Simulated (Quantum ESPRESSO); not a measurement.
# X-ray emission from the valence band of ZrO₂

ZrO₂ (space group Fm3̄m, No. 225); a = 5.070 Å. An LDA calculation by Quantum ESPRESSO (a plane-wave cutoff of 544 eV and 10 × 10 × 10 k-points). Each emission line was made from the density of states around the emitting atom, broadened by 0.3 eV (Gaussian, full width), by the core hole's lifetime and by 0.05 eV more for each eV of depth, for the lifetime of the hole that is left in the band, without transition matrix elements; energies count from the valence-band top, not from the core level.

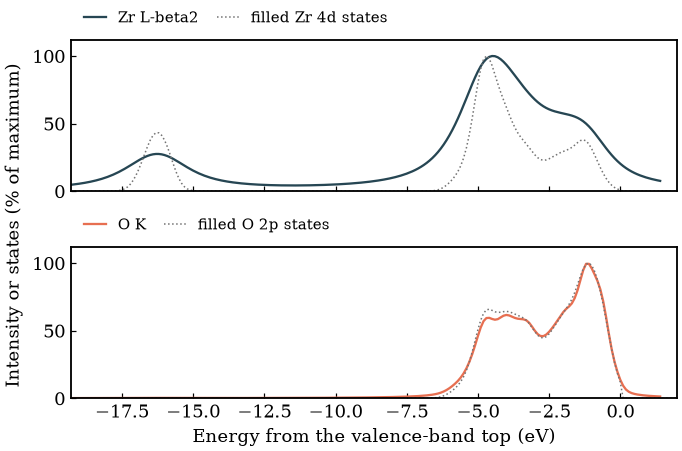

Maxima of at least 15 % of a line's height: Zr L-beta2 at −16.3 eV (28 %) and −4.5 eV (100 %); O K at −4.6 eV (60 %), −4.0 eV (62 %) and −1.2 eV (100 %). Each line shows only some of the states around its own atom: Zr L-beta2 the d states of Zr; O K the p states of O.

Pure ZrO₂ takes this form only at high temperature.

Wall times in the study that this comes from, which may hold more runs than are used here (LDA, ZrO2, 3 atoms, k-mesh 10×10×10, cutoff 544.2 eV), all on 2 MPI ranks of Arm Neoverse V1, shared host:

| program | run | wall time |
| --- | --- | --- |
| Quantum ESPRESSO's pw.x | SCF | 9.2 s |
| Quantum ESPRESSO's projwfc.x | projections | 1.4 s |

Each time is that of one step. Some steps read the files of earlier runs, which need not all be listed here.

[This study's Quantum ESPRESSO runs used version 7.5.]
